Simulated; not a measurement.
**Tc of Cd (P6_3/mmc) from its phonons**

Wanted: λ, ω_log and Tc of Cd (P6_3/mmc). The cell shown first is a relaxed one, from steps not shown here.

Method: DFT PBE, scalar-relativistic, plane waves, PseudoDojo norm-conserving pseudopotentials, in the first sound run; inputs show where later runs differ.

**1. The cell after earlier relaxation steps**

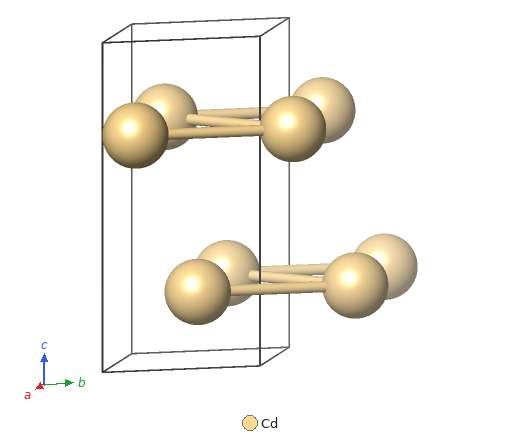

The cell as given, slightly off an axis (cadmium orange). 2×2×1 cells are drawn.

**2. Electron–phonon run: PseudoDojo files**

The run that gives the couplings also evaluates McMillan's and Allen and Dynes's formulas and, where asked, the Eliashberg equations, over a range of μ*.

input.yaml

```yaml
crystal:
  lattice:
    - [3.0003887373, 0.0, 0.0]
    - [-1.5001943687, 2.5984128677, 0.0]
    - [0.0, 0.0, 5.9404086221]
  atoms:
    - { symbol: Cd, position: [0.3333333333, 0.6666666667, 0.25] }
    - { symbol: Cd, position: [0.6666666667, 0.3333333333, 0.75] }
kpoints:
  mp_grid: { grid: [12, 12, 6] }
hamiltonian:
  xc: pbe
  pseudopotentials: { kind: nc, accuracy: standard }
scf:
  occupations: { method: methfessel_paxton, width: 0.2 }
output:
  eigenvalues: true
phonons:
  method: dfpt
  qmesh: [6, 6, 2]
  temperatures: { t_max: 1000, t_step: 50 }
  qpath:
    path:
      - [[0.0, 0.0, 0.0], [0.5, 0.0, 0.0], [0.33333333, 0.33333333, 0.0], [0.0, 0.0, 0.0], [0.0, 0.0, 0.5], [0.5, 0.0, 0.5], [0.33333333, 0.33333333, 0.5], [0.0, 0.0, 0.5]]
      - [[0.5, 0.0, 0.5], [0.5, 0.0, 0.0]]
    npoints: 6
  electrical_resistivity:
    mesh: [24, 24, 8]
    temperatures: [20.0, 50.0, 80.0, 100.0, 150.0, 200.0, 273.0, 300.0, 400.0, 500.0, 600.0, 800.0]
  superconductivity: { mesh: [24, 24, 8], eliashberg_equations: false }
```

The run is started by

```bash
dft run input.yaml --threads 16 --pin off --max-ram 92160MiB --backend cuda --events-out ev --progress --plain --runs-dir out --max-vram 78GiB
```

Numbers of over 12 decimals in the logs are rounded to 6 here.

The log of the run:

```text
Engine: dft, aarch64-unknown-linux-gnu
Pseudopotentials: kind: nc
Pseudopotential: Cd, nc, valence charge 20, recommended cutoff 1387.780699 eV (normal), Cd.nc.paw (PseudoDojo's, or run here from an input of PseudoDojo's; its table is named by hamiltonian.pseudopotentials.accuracy)
Functional definition: PBE
  parameter kappa = 0.804
  parameter beta = 0.066725
  exchange = pbe_x(kappa = kappa, mu = beta*pi^2/3)
  correlation = pbe_c(beta = beta)
[...]
Crystal: 2 atoms, lattice volume = 46.313 Å³
Basis set: ecut = 1387.780699 eV, 5455 PW (Γ), exchange–correlation on 80×80×160 points (8 copies of the dense FFT grid, shifted against one another)
Bands: 24, of which v1, the nominal top of the filled ones, is band 20 counted from 1 (19 counted from 0)
Symmetry: 24 space group operations
k-points: 76 of 864
Non-local potential: Cd, projectors of the file, l = 0: 2, l = 1: 2, l = 2: 2
Initial density: superposition of atomic densities (chi_scale 0.1, normalization cell)
Initial wavefunctions: pseudopotential atomic-orbital guess
[...]
Functional: x = pbe(κ = 0.804, μ = 0.219515), c = pbe(β = 0.066725)
SCF iter   1: F=—  HF=-9542.243990 eV  |F-HF|=—  |Δ(HF+E_count)|=         —  Δρ=2.55e-2  dr2=3.84e-1  ethr=3.10e-3  ⟨swp⟩=5.7  Hψ=7685  notcnv=0
preconditioner: auto → Resta (q_TF=auto, 2.662 Å⁻¹)  ε∞=5.5  [insulator: Δε(μ)=0.210 eV  Ē_g=12.582 eV  σ=0.200 eV  W_gap=0.64  n_scr=22 (ndim 8)  ℏωp=26.7 eV  f_vac=0.000  D(μ)=0.49/eV (n_scr^D=2)  ε∞_Penn≈5.5]
SCF iter   2: F=—  HF=-9542.163821 eV  |F-HF|=—  |Δ(HF+E_count)|=   8.02e-2  S|Δr|=    0.00e0  Δρ=1.36e-2  dr2=7.94e-2  ethr=9.60e-4  ⟨swp⟩=2.2  Hψ=3736  notcnv=0
[...]
SCF iter   9: F=-9542.155484 eV  HF=-9542.155484 eV  |F-HF|=0.00e0  |Δ(HF+E_count)|=  1.02e-10  S|Δr|=    0.00e0  Δρ=8.23e-8  dr2=1.77e-12  ethr=1.00e-12  ⟨swp⟩=9.3  Hψ=15771  notcnv=0
SCF 1 converged in 9 iterations: F = -9542.155484 eV  dr2 = 1.77e-12
[...]
NSCF: frozen V_eff on 76 k-points, pencils in batches of 32, up to order 96
[...]
NSCF: frozen V_eff on 76 k-points
[...]
DFPT response loops at q = (0, 0, 0) (fractional): preconditioner auto → Kerker (q_TF=auto, 2.662 Å⁻¹) (partly filled bands, converged f_vac=0.000); β = 1.00, the filter's whole step (`scf.mixing.beta` (0.50) is not read by the response loops under this deck's `scf.mixing.preconditioner`; to damp them name `kerker` or `kerker_dos`, under which they read `scf.mixing.beta`, and type it under 1.00, their step now; both keys bind the ground state too); Anderson in place of MSR1; while a model of the screening serves, it and β = 1 on shorter waves in the place of filter and β
[...]
NSCF: frozen V_eff on 76 k-points
[...]
DFPT response loops at q = (0, 0, -0.5) (fractional): mixed as the last ones told, above
[...]
DFPT response loops at q = (0, 0.166667, 0) (fractional): mixed as the last ones told, above
[...]
DFPT response loops at q = (0, 0.166667, -0.5) (fractional): mixed as the last ones told, above
[...]
DFPT response loops at q = (0, 0.333333, 0) (fractional): mixed as the last ones told, above
[...]
DFPT response loops at q = (0, 0.333333, -0.5) (fractional): mixed as the last ones told, above
[...]
DFPT response loops at q = (0, -0.5, 0) (fractional): mixed as the last ones told, above
[...]
DFPT response loops at q = (0, -0.5, -0.5) (fractional): mixed as the last ones told, above
[...]
DFPT response loops at q = (0.166667, 0.166667, 0) (fractional): mixed as the last ones told, above
[...]
DFPT response loops at q = (0.166667, 0.166667, -0.5) (fractional): mixed as the last ones told, above
[...]
DFPT response loops at q = (0.166667, 0.333333, 0) (fractional): mixed as the last ones told, above
[...]
DFPT response loops at q = (0.166667, 0.333333, -0.5) (fractional): mixed as the last ones told, above
[...]
DFPT response loops at q = (0.333333, 0.333333, 0) (fractional): mixed as the last ones told, above
[...]
DFPT response loops at q = (0.333333, 0.333333, -0.5) (fractional): mixed as the last ones told, above
[...]
SCF 2 converged in 9 iterations: F = -9542.155484 eV  dr2 = 1.75e-12
[...]
SCF converged after 9 iterations
[...]
Hall coefficient in a weak field at 50 K (a third of the trace): 1.139e-10 m³/C (as a tensor it moves by 18.9 % between the two finest meshes); by each state's relaxation time: 1.353e-10 m³/C; by a constant relaxation time: -2.992e-11 m³/C
  mean free path at 80 K (of a tensor a third of its trace): 25.9 nm by what each carries, 23.2 by the Fermi surface alone
  Hall coefficient in a weak field at 80 K (a third of the trace): 1.052e-10 m³/C (as a tensor it moves by 17.6 % between the two finest meshes); by each state's relaxation time: 1.256e-10 m³/C; by a constant relaxation time: -2.950e-11 m³/C
  mean free path at 100 K (of a tensor a third of its trace): 20.4 nm by what each carries, 18.3 by the Fermi surface alone
  Hall coefficient in a weak field at 100 K (a third of the trace): 1.028e-10 m³/C (as a tensor it moves by 16.5 % between the two finest meshes); by each state's relaxation time: 1.229e-10 m³/C; by a constant relaxation time: -2.915e-11 m³/C
  mean free path at 150 K (of a tensor a third of its trace): 13.3 nm by what each carries, 12.0 by the Fermi surface alone
  Hall coefficient in a weak field at 150 K (a third of the trace): 1.007e-10 m³/C (as a tensor it moves by 13.4 % between the two finest meshes); by each state's relaxation time: 1.204e-10 m³/C; by a constant relaxation time: -2.829e-11 m³/C
  mean free path at 200 K (of a tensor a third of its trace): 9.93 nm by what each carries, 8.92 by the Fermi surface alone
  Hall coefficient in a weak field at 200 K (a third of the trace): 1.002e-10 m³/C (as a tensor it moves by 10.7 % between the two finest meshes); by each state's relaxation time: 1.198e-10 m³/C; by a constant relaxation time: -2.774e-11 m³/C
  mean free path at 273 K (of a tensor a third of its trace): 7.23 nm by what each carries, 6.49 by the Fermi surface alone
  Hall coefficient in a weak field at 273 K (a third of the trace): 1.004e-10 m³/C (as a tensor it moves by 7.8 % between the two finest meshes); by each state's relaxation time: 1.197e-10 m³/C; by a constant relaxation time: -2.746e-11 m³/C
  mean free path at 300 K (of a tensor a third of its trace): 6.57 nm by what each carries, 5.89 by the Fermi surface alone
  Hall coefficient in a weak field at 300 K (a third of the trace): 1.006e-10 m³/C (as a tensor it moves by 7.0 % between the two finest meshes); by each state's relaxation time: 1.198e-10 m³/C; by a constant relaxation time: -2.745e-11 m³/C
  mean free path at 400 K (of a tensor a third of its trace): 4.90 nm by what each carries, 4.39 by the Fermi surface alone
  Hall coefficient in a weak field at 400 K (a third of the trace): 1.013e-10 m³/C (as a tensor it moves by 5.1 % between the two finest meshes); by each state's relaxation time: 1.202e-10 m³/C; by a constant relaxation time: -2.759e-11 m³/C
  mean free path at 500 K (of a tensor a third of its trace): 3.89 nm by what each carries, 3.48 by the Fermi surface alone
  Hall coefficient in a weak field at 500 K (a third of the trace): 1.022e-10 m³/C (as a tensor it moves by 4.3 % between the two finest meshes); by each state's relaxation time: 1.207e-10 m³/C; by a constant relaxation time: -2.784e-11 m³/C
  mean free path at 600 K (of a tensor a third of its trace): 3.23 nm by what each carries, 2.89 by the Fermi surface alone
  Hall coefficient in a weak field at 600 K (a third of the trace): 1.029e-10 m³/C (as a tensor it moves by 4.1 % between the two finest meshes); by each state's relaxation time: 1.210e-10 m³/C; by a constant relaxation time: -2.815e-11 m³/C
  mean free path at 800 K (of a tensor a third of its trace): 2.40 nm by what each carries, 2.14 by the Fermi surface alone
  Hall coefficient in a weak field at 800 K (a third of the trace): 1.037e-10 m³/C (as a tensor it moves by 4.7 % between the two finest meshes); by each state's relaxation time: 1.211e-10 m³/C; by a constant relaxation time: -2.890e-11 m³/C
  the resistivity times a path that all electrons share, by the Fermi surface of the deck's mesh alone (a third of the trace): 1.214e-15 Ω·m²
  not converged in the mesh (λ_tr; the resistivity at 20 K by 18.67 %; the resistivity at 50 K by 17.17 %; the resistivity at 80 K by 16.97 %; the resistivity at 100 K by 17.20 %; the resistivity at 150 K by 18.65 %; the resistivity at 200 K by 20.48 %; the resistivity at 273 K by 22.65 %; the resistivity at 300 K by 23.23 %; the resistivity at 400 K by 24.36 %; the resistivity at 500 K by 24.57 %; the resistivity at [...]
  vibrations of 72 cells: unjudged by the run; compare a larger repeat
  the changes of the potential over all sites missed a rigid shift's by 0.00 % (the site terms' by 0.00 %)
  at the force constants' own smearing the fine mesh and the k-points of their solves give squared frequencies that differ by 63.7 % of the larger at the most, at (0.3333, 0.3333, -0.5)
--- Superconductivity: potentials and phonons of a 6×6×2 supercell ---
  pairing by harmonic phonons, in the closed forms alone; spin fluctuations are left out, and so is spin–orbit coupling
           mesh         λ    ħω_log (meV)  μ* declared at (meV)
        24×24×8    1.1793           3.098                5.169
        12×12×4    1.1866           2.842                4.800
  λ by the species' shares of the modes' patterns: Cd 1.1793
  transition temperature on the deck's mesh (K), isotropic and anisotropic, restricted to the Fermi surface (FSR) and over the full bandwidth (FBW), and the last with the density of states resolved in a narrower window:
        μ*   McMillan   Allen–Dynes      iso. FSR      iso. FBW    aniso. FSR    aniso. FBW  narrow window
      0.08      3.395         3.782             -             -             -             -              -
      0.10      3.149         3.472             -             -             -             -              -
      0.12      2.907         3.175             -             -             -             -              -
      0.13      2.786         3.031             -             -             -             -              -
      0.14      2.666         2.891             -             -             -             -              -
      0.16      2.430         2.617             -             -             -             -              -
      0.20      1.972         2.101             -             -             -             -              -
  not judged without the Eliashberg equations: between neighbouring meshes, the two finest first, λ moves by 0.62 %
  vibrations of 72 cells: unjudged by the run; compare a larger repeat
  the changes of the potential over all sites missed a rigid shift's by 0.00 % (the site terms' by 0.00 %)
  at the force constants' own smearing the fine mesh and the k-points of their solves give squared frequencies that differ by 63.7 % of the larger at the most, at (0.3333, 0.3333, -0.5)
```

Run time: 2.8 min. Hardware: 1 × NVIDIA GB200 with 16 threads of Arm Neoverse V2, shared host; peak memory 13 GiB.

Reading the cycles: dr2 is the Hartree energy of the density residual (eV), the measure of convergence; HF is the Harris–Foulkes estimate of the energy, which meets the free energy F at convergence.

Numbers from this step:

```
volume per atom                                         : 23.16 Å³/atom
metallic on mesh                                        : yes
gap on the k-mesh                                       : 0 eV
zero point energy                                       : 0.02671 eV/cell
share of imaginary modes                                : 0
highest frequency on the path or at a solved wavevector : 146.1 cm⁻¹
Debye temperature (second moment)                       : 153 K
resistivity at 300 K                                    : 21.82 μΩ cm, mean of the axes
coupling constant λ                                     : 1.179
density of states at the Fermi level                    : 0.261 states/eV a spin and cell
log mean phonon energy ħω_log                           : 3.098 meV
transport coupling constant λ_tr                        : 0.9235, 0.9235, 1.68 (xx, yy, zz)
Drude plasma energy                                     : 7.638, 7.638, 7.867 eV (xx, yy, zz)
resistivity times mean free path                        : 11.89, 11.89, 12.63 × 10⁻¹⁶ Ω m² (xx, yy, zz)
second-moment phonon energy ħω₂                         : 5.169 meV
coupling λ by branch                                    : 0.669, 0.338, 0.0401, 0.0405, 0.0442, 0.0472 (branches by rank of frequency)
```

Transition temperatures:

| μ* | McMillan Tc (K) | Allen–Dynes Tc (K) |
| --- | --- | --- |
| 0.08 | 3.39 | 3.78 |
| 0.1 | 3.15 | 3.47 |
| 0.12 | 2.91 | 3.18 |
| 0.13 | 2.79 | 3.03 |
| 0.14 | 2.67 | 2.89 |
| 0.16 | 2.43 | 2.62 |
| 0.2 | 1.97 | 2.1 |

**3. Coupling and resistivity: finite displacements**

Finite displacements in a supercell are the other road to force constants and couplings; here with the base functional.

This step: DFT PBE, scalar-relativistic, plane waves, PAW; PAW set soft_1.

Edit input.yaml of step 2 so:

```diff
@@ -2,5 +2,5 @@
   lattice:
-    - [3.0003887373, 0.0, 0.0]
-    - [-1.5001943687, 2.5984128677, 0.0]
-    - [0.0, 0.0, 5.9404086221]
+    - [2.9982171966, 0.0, 0.0]
+    - [-1.4991085983, 2.5965322583, 0.0]
+    - [0.0, 0.0, 5.9340501968]
   atoms:
@@ -12,3 +12,3 @@
   xc: pbe
-  pseudopotentials: { kind: nc, accuracy: standard }
+  pseudopotentials: { kind: paw, paw: { folder: soft_1 } }
 scf:
@@ -18,4 +18,4 @@
 phonons:
-  method: dfpt
-  qmesh: [6, 6, 2]
+  method: fd
+  supercell: [6, 6, 2]
   temperatures: { t_max: 1000, t_step: 50 }
```

The log of the run:

```text
[...]
Crystal: 144 atoms, lattice volume = 3326.140 Å³
Basis set: ecut = 420 eV, 64881 PW (Γ), exchange–correlation on 250×250×160 points (8 copies of the dense FFT grid, shifted against one another)
Bands: 1728, of which v1, the nominal top of the filled ones, is band 1440 counted from 1 (1439 counted from 0)
Symmetry: 1728 space group operations
k-points: 4 of 12
[...]
SCF iter   1: F=—  HF=-1188652.421626 eV  |F-HF|=—  |Δ(HF+E_count)|=         —  Δρ=3.71e-8  dr2=3.78e-11  ethr=1.00e-12  ⟨swp⟩=3.0  Hψ=17172  notcnv=0  defer=17
[...]
SCF iter   2: F=-1188652.421626 eV  HF=-1188652.421626 eV  |F-HF|=2.10e-9  |Δ(HF+E_count)|=    0.00e0  S|Δr|=    0.00e0  Δρ=2.33e-8  dr2=1.58e-11  ethr=1.00e-12  ⟨swp⟩=5.8  Hψ=16196  notcnv=0
SCF 1 converged in 2 iterations: F = -1188652.421626 eV  dr2 = 1.58e-11
[...]
Symmetry: 1 space group operations
k-points: 8 of 12 (time reversal used)
[...]
iter 1 solved again at ethr=2.30e-9 eV; its pass at ethr=3.10e-3 eV (dr2=6.61e-5 eV) is discarded
[...]
SCF iter   2: F=—  HF=-1188652.421617 eV  |F-HF|=—  |Δ(HF+E_count)|=   1.27e-3  S|Δr|=    0.00e0  Δρ=4.41e-6  dr2=3.99e-7  ethr=3.93e-11  ⟨swp⟩=2.0  Hψ=23429  notcnv=0  defer=12
[...]
SCF iter   9: F=-1188652.421617 eV  HF=-1188652.421617 eV  |F-HF|=2.33e-10  |Δ(HF+E_count)|=  4.66e-10  S|Δr|=    0.00e0  Δρ=5.84e-9  dr2=1.28e-12  ethr=1.00e-12  ⟨swp⟩=4.0  Hψ=40432  notcnv=0
SCF 2 converged in 9 iterations: F = -1188652.421617 eV  dr2 = 1.28e-12
[...]
Crystal: 2 atoms, lattice volume = 46.196 Å³
Basis set: ecut = 420 eV, 859 PW (Γ), exchange–correlation on 48×48×80 points (8 copies of the dense FFT grid, shifted against one another)
Bands: 24, of which v1, the nominal top of the filled ones, is band 20 counted from 1 (19 counted from 0)
[...]
SCF iter   1: F=—  HF=-16509.158138 eV  |F-HF|=—  |Δ(HF+E_count)|=         —  Δρ=2.69e-2  dr2=4.10e-1  ethr=3.10e-3  ⟨swp⟩=4.4  Hψ=6597  notcnv=0
[...]
SCF iter   2: F=—  HF=-16509.074443 eV  |F-HF|=—  |Δ(HF+E_count)|=   8.37e-2  S|Δr|=    0.00e0  Δρ=1.29e-2  dr2=8.62e-2  ethr=1.02e-3  ⟨swp⟩=2.3  Hψ=3321  notcnv=0
[...]
SCF iter   4: F=—  HF=-16509.060787 eV  |F-HF|=—  |Δ(HF+E_count)|=   1.13e-4  S|Δr|=    0.00e0  Δρ=1.28e-3  dr2=4.24e-4  ethr=2.78e-5  ⟨swp⟩=2.0  Hψ=2584  notcnv=0
[...]
SCF 3 converged in 9 iterations: F = -16509.061411 eV  dr2 = 4.06e-12
[...]
SCF converged after 2 iterations
[...]
not converged in the mesh (λ; λ_tr; the resistivity at 20 K by 21.41 %; the resistivity at 50 K by 19.66 %; the resistivity at 80 K by 19.31 %; the resistivity at 100 K by 19.39 %; the resistivity at 150 K by 20.41 %; the resistivity at 200 K by 21.99 %; the resistivity at 273 K by 24.13 %; the resistivity at 300 K by 24.76 %; the resistivity at 400 K by 26.21 %; the resistivity at 500 K by 26.70 %; the resistivity [...]
  vibrations of 72 cells: unjudged by the run; compare a larger repeat
[...]
--- Superconductivity: potentials and phonons of a 6×6×2 supercell ---
[...]
mesh         λ    ħω_log (meV)  μ* declared at (meV)
        24×24×8    1.2531           2.916                5.014
        12×12×4    1.2832           2.648                4.623
  λ by the species' shares of the modes' patterns: Cd 1.2531
[...]
0.08      3.422         3.855             -             -             -             -              -
      0.10      3.191         3.554             -             -             -             -              -
      0.12      2.962         3.266             -             -             -             -              -
      0.13      2.848         3.127             -             -             -             -              -
      0.14      2.735         2.990             -             -             -             -              -
      0.16      2.511         2.725             -             -             -             -              -
      0.20      2.073         2.223             -             -             -             -              -
[...]
vibrations of 72 cells: unjudged by the run; compare a larger repeat
[...]
```

Run time: 2 min. Hardware: 1 × NVIDIA GB200 with 16 threads; peak memory 14 GiB.

Numbers from this step:

| Quantity | Value |
| --- | --- |
| volume per atom | 23.10 Å³/atom |
| zero point energy | 0.02682 eV/cell |
| highest frequency on the path or at a solved wavevector | 146.6 cm⁻¹ |
| Debye temperature (second moment) | 154 K |
| resistivity at 300 K | 23.23 μΩ cm, mean of the axes |
| coupling constant λ | 1.253 |
| density of states at the Fermi level | 0.26 states/eV a spin and cell |
| log mean phonon energy ħω_log | 2.916 meV |
| transport coupling constant λ_tr | 0.9902, 0.9902, 1.81 (xx, yy, zz) |
| Drude plasma energy | 7.633, 7.633, 7.88 eV (xx, yy, zz) |
| resistivity times mean free path | 11.91, 11.91, 12.61 × 10⁻¹⁶ Ω m² (xx, yy, zz) |
| second-moment phonon energy ħω₂ | 5.014 meV |
| coupling λ by branch | 0.735, 0.347, 0.0408, 0.0394, 0.0438, 0.0469 (branches by rank of frequency) |

Transition temperatures:

| μ* | McMillan Tc (K) | Allen–Dynes Tc (K) |
| --- | --- | --- |
| 0.08 | 3.42 | 3.86 |
| 0.1 | 3.19 | 3.55 |
| 0.12 | 2.96 | 3.27 |
| 0.13 | 2.85 | 3.13 |
| 0.14 | 2.74 | 2.99 |
| 0.16 | 2.51 | 2.73 |
| 0.2 | 2.07 | 2.22 |

(Part 1 of 2 ends here.)

[Logs are printed without paths, hosts, clocks, repeated set-up lines and the standing remarks that a program may print on its own settings, such as how far it seeks lower states.]

[Hosts, paths, dates, database ids (printed as entryN), source tags and the programs' standing remarks are cut or masked in the printed files.]
